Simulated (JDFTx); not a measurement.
**SnSe2: band-structure run**

The run: band-structure run of SnSe2 (P-3m1, 3 atoms in the cell). Method and program: Kohn-Sham DFT of a periodic cell, LDA, PseudoDojo-SR-LDA-0.4.1-standard, no spin polarisation (JDFTx 1.7.0 (patched build)).

The structure derives from an entry of the Crystallography Open Database.

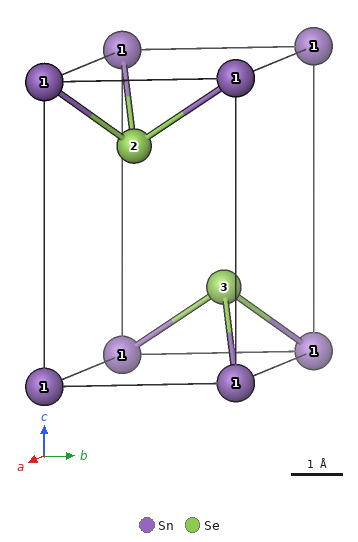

The structure as given in the input (ball-and-stick view of the cell of the calculation, seen slightly off an axis; atoms are numbered from 1 in the order of the input). Near neighbours in the crystal (not all of them lie inside the picture): Sn has 6 Se at 2.68 Å; Se has 3 Sn at 2.68 Å.

The input:
```
include SnSe2.lattice
coords-type Lattice
include SnSe2.ionpos

ion-species pseudo/Sn.upf
ion-species pseudo/Se.upf
elec-cutoff 43 344
elec-ex-corr lda-PW
elec-smearing Fermi 0.0018374661
elec-n-bands 31
electronic-minimize nIterations 30 energyDiffThreshold 1e-06
davidson-band-ratio 1.3
forces-output-coords Cartesian
include path.kpoints
symmetries none
fix-electron-density run.$VAR

dump-name bands.$VAR
dump End Ecomponents EigStats BandEigs Kpoints Forces
```

File SnSe2.lattice:
```
lattice \
    7.2017462609    -3.6008731305     0.0000000000 \
    0.0000000000     6.2368952135     0.0000000000 \
    0.0000000000     0.0000000000    11.5953595007
```

File SnSe2.ionpos:
```
ion Sn     0.0000000000     0.0000000000     0.0000000000 1
ion Se     0.6666666667     0.3333333333     0.7510000000 1
ion Se     0.3333333333     0.6666666667     0.2490000000 1
```

File path.kpoints:
```
kpoint +0.0000000000 +0.0000000000 +0.0000000000 0.020000000000
kpoint +0.0833333333 +0.0000000000 +0.0000000000 0.020000000000
kpoint +0.1666666667 +0.0000000000 +0.0000000000 0.020000000000
kpoint +0.2500000000 +0.0000000000 +0.0000000000 0.020000000000
kpoint +0.3333333333 +0.0000000000 +0.0000000000 0.020000000000
kpoint +0.4166666667 +0.0000000000 +0.0000000000 0.020000000000
kpoint +0.5000000000 +0.0000000000 +0.0000000000 0.020000000000
kpoint +0.4444444444 +0.1111111111 +0.0000000000 0.020000000000
kpoint +0.3888888889 +0.2222222222 +0.0000000000 0.020000000000
kpoint +0.3333333333 +0.3333333333 +0.0000000000 0.020000000000
kpoint +0.2916666667 +0.2916666667 +0.0000000000 0.020000000000
kpoint +0.2500000000 +0.2500000000 +0.0000000000 0.020000000000
kpoint +0.2083333333 +0.2083333333 +0.0000000000 0.020000000000
kpoint +0.1666666667 +0.1666666667 +0.0000000000 0.020000000000
kpoint +0.1250000000 +0.1250000000 +0.0000000000 0.020000000000
kpoint +0.0833333333 +0.0833333333 +0.0000000000 0.020000000000
kpoint +0.0416666667 +0.0416666667 +0.0000000000 0.020000000000
kpoint +0.0000000000 +0.0000000000 +0.0000000000 0.020000000000
kpoint +0.0000000000 +0.0000000000 +0.1666666667 0.020000000000
kpoint +0.0000000000 +0.0000000000 +0.3333333333 0.020000000000
kpoint +0.0000000000 +0.0000000000 +0.5000000000 0.020000000000
kpoint +0.0714285714 +0.0000000000 +0.5000000000 0.020000000000
kpoint +0.1428571429 +0.0000000000 +0.5000000000 0.020000000000
kpoint +0.2142857143 +0.0000000000 +0.5000000000 0.020000000000
kpoint +0.2857142857 +0.0000000000 +0.5000000000 0.020000000000
kpoint +0.3571428571 +0.0000000000 +0.5000000000 0.020000000000
kpoint +0.4285714286 +0.0000000000 +0.5000000000 0.020000000000
kpoint +0.5000000000 +0.0000000000 +0.5000000000 0.020000000000
kpoint +0.4583333333 +0.0833333333 +0.5000000000 0.020000000000
kpoint +0.4166666667 +0.1666666667 +0.5000000000 0.020000000000
kpoint +0.3750000000 +0.2500000000 +0.5000000000 0.020000000000
kpoint +0.3333333333 +0.3333333333 +0.5000000000 0.020000000000
kpoint +0.2962962963 +0.2962962963 +0.5000000000 0.020000000000
kpoint +0.2592592593 +0.2592592593 +0.5000000000 0.020000000000
kpoint +0.2222222222 +0.2222222222 +0.5000000000 0.020000000000
kpoint +0.1851851852 +0.1851851852 +0.5000000000 0.020000000000
kpoint +0.1481481481 +0.1481481481 +0.5000000000 0.020000000000
kpoint +0.1111111111 +0.1111111111 +0.5000000000 0.020000000000
kpoint +0.0740740741 +0.0740740741 +0.5000000000 0.020000000000
kpoint +0.0370370370 +0.0370370370 +0.5000000000 0.020000000000
kpoint +0.0000000000 +0.0000000000 +0.5000000000 0.020000000000
kpoint +0.5000000000 +0.0000000000 +0.5000000000 0.020000000000
kpoint +0.5000000000 +0.0000000000 +0.3333333333 0.020000000000
kpoint +0.5000000000 +0.0000000000 +0.1666666667 0.020000000000
kpoint +0.5000000000 +0.0000000000 +0.0000000000 0.020000000000
kpoint +0.3333333333 +0.3333333333 +0.0000000000 0.020000000000
kpoint +0.3333333333 +0.3333333333 +0.1250000000 0.020000000000
kpoint +0.3333333333 +0.3333333333 +0.2500000000 0.020000000000
kpoint +0.3333333333 +0.3333333333 +0.3750000000 0.020000000000
kpoint +0.3333333333 +0.3333333333 +0.5000000000 0.020000000000
```

Launched with:
```bash
jdftx -c 1 -i bands.in -o bands.out
```

The program's output:
```
*************** JDFTx 1.7.0 (patched build) ***************

Input parsed successfully to the following command list (including defaults):
[... the input with its defaults ...]

---------- Initializing the Grid ----------
R =
[      7.20175     -3.60087            0  ]
[            0       6.2369            0  ]
[            0            0      11.5954  ]
unit cell volume = 520.823
G =
[   0.872453   0.503711         -0  ]
[          0    1.00742          0  ]
[          0         -0   0.541871  ]
Minimum fftbox size, Smin = [  64  64  100  ]
Chosen fftbox size, S = [  64  64  100  ]

---------- Initializing tighter grid for wavefunction operations ----------
R =
[      7.20175     -3.60087            0  ]
[            0       6.2369            0  ]
[            0            0      11.5954  ]
unit cell volume = 520.823
G =
[   0.872453   0.503711         -0  ]
[          0    1.00742          0  ]
[          0         -0   0.541871  ]
Minimum fftbox size, Smin = [  44  44  72  ]
Chosen fftbox size, S = [  48  48  72  ]

---------- Exchange Correlation functional ----------
Initalized Slater LDA exchange.
Initalized Perdew-Wang LDA correlation.

---------- Setting up pseudopotentials ----------
Width of ionic core gaussian charges (only for fluid interactions / plotting) set to 0

Reading pseudopotential file 'pseudo/Sn.upf':
  'Sn' pseudopotential, 'SLA  PW   NOGX NOGC' functional
  Generated using ONCVPSP code by D. R. Hamann
  14 valence electrons, 3 orbitals, 6 projectors, 1001 radial grid points, with lMax = 2
    4D    l: 2   occupation: 10.0   eigenvalue: -0.951956
    5S    l: 0   occupation:  2.0   eigenvalue: -0.397282
    5P    l: 1   occupation:  2.0   eigenvalue: -0.142135
  Core radius for overlap checks: 2.33 bohrs.

Reading pseudopotential file 'pseudo/Se.upf':
  'Se' pseudopotential, 'SLA  PW   NOGX NOGC' functional
  Generated using ONCVPSP code by D. R. Hamann
  16 valence electrons, 3 orbitals, 6 projectors, 1001 radial grid points, with lMax = 2
    3D    l: 2   occupation: 10.0   eigenvalue: -1.961952
    4S    l: 0   occupation:  2.0   eigenvalue: -0.642496
    4P    l: 1   occupation:  4.0   eigenvalue: -0.244581
  Core radius for overlap checks: 1.82 bohrs.

Initialized 2 species with 3 total atoms.

Folded 50 k-points by 1x1x1 to 50 k-points.

---------- Setting up k-points, bands, fillings ----------
No reducable k-points.
Computing the number of bands and number of electrons
Calculating initial fillings.
nElectrons:  46.000000   nBands: 31   nStates: 50

----- Setting up reduced wavefunction bases (one per k-point) -----
average nbasis = 7018.080 , ideal nbasis = 7014.346

---------- Setting up ewald sum ----------
Optimum gaussian width for ewald sums = 2.672719 bohr.
Real space sum over 1521 unit cells with max indices [  6  6  4  ]
Reciprocal space sum over 2873 terms with max indices [  6  6  8  ]

---------- Allocating electronic variables ----------
Reading n from file 'run.n' ... done
Initializing wave functions:  linear combination of atomic orbitals
Note: number of bands (31) exceeds available atomic orbitals (27)

----------- Band structure minimization -------------
Minimization will be done independently for each quantum number.

---- Minimization of quantum number:     0  [ +0.0000000 +0.0000000 +0.0000000 ]  0.040000000 ----
BandDavidson: Iter:   0  Eband: -0.401767559103176
BandDavidson: Iter:   1  Eband: -0.438487753429143  dEband: -3.672019e-02
BandDavidson: Iter:   2  Eband: -0.445078069867829  dEband: -6.590316e-03
BandDavidson: Iter:   3  Eband: -0.447524116368108  dEband: -2.446047e-03
[... 768 lines of inner loops ...]
BandDavidson: Iter:  12  Eband: -0.455732272298816  dEband: -1.022563e-06
BandDavidson: Iter:  13  Eband: -0.455732820692801  dEband: -5.483940e-07
BandDavidson: Converged (dEband<1.000000e-06)
	FillingsUpdate:  mu: +0.318244595  nElectrons: 46.000000
WARNING: these k-points are no uniform mesh, so that mu and the fillings of partly filled bands are only those of these points: take mu from the calculation that made the density or potential.

Dumping 'bands.eigStats' ...
	eMin: -1.422970 at state 6 ( [ +0.500000 +0.000000 +0.000000 ] spin 0 )
	HOMO: +0.306940 at state 15 ( [ +0.083333 +0.083333 +0.000000 ] spin 0 )
	mu  : +0.318245
	LUMO: +0.327416 at state 42 ( [ +0.500000 +0.000000 +0.333333 ] spin 0 )
	eMax: +0.746463 at state 44 ( [ +0.500000 +0.000000 +0.000000 ] spin 0 )
	HOMO-LUMO gap: +0.020476
	Optical gap  : +0.030884 at state 0 ( [ +0.000000 +0.000000 +0.000000 ] spin 0 )
Done!
```

Key numbers:

- outcome: converged
- space group (tolerance 0.01 Å): P-3m1 (164)
- electrons treated: 46
- Fermi energy: 8.602 eV
- gap on the band path: 0.56 eV
- hardware: 1 thread of Arm Neoverse V1, 24 GiB of memory available, shared host
- wall time: 2.4 min
- peak memory: 0.27 GiB

Remarks:

Points of doubt noted for this run: coarse mesh.
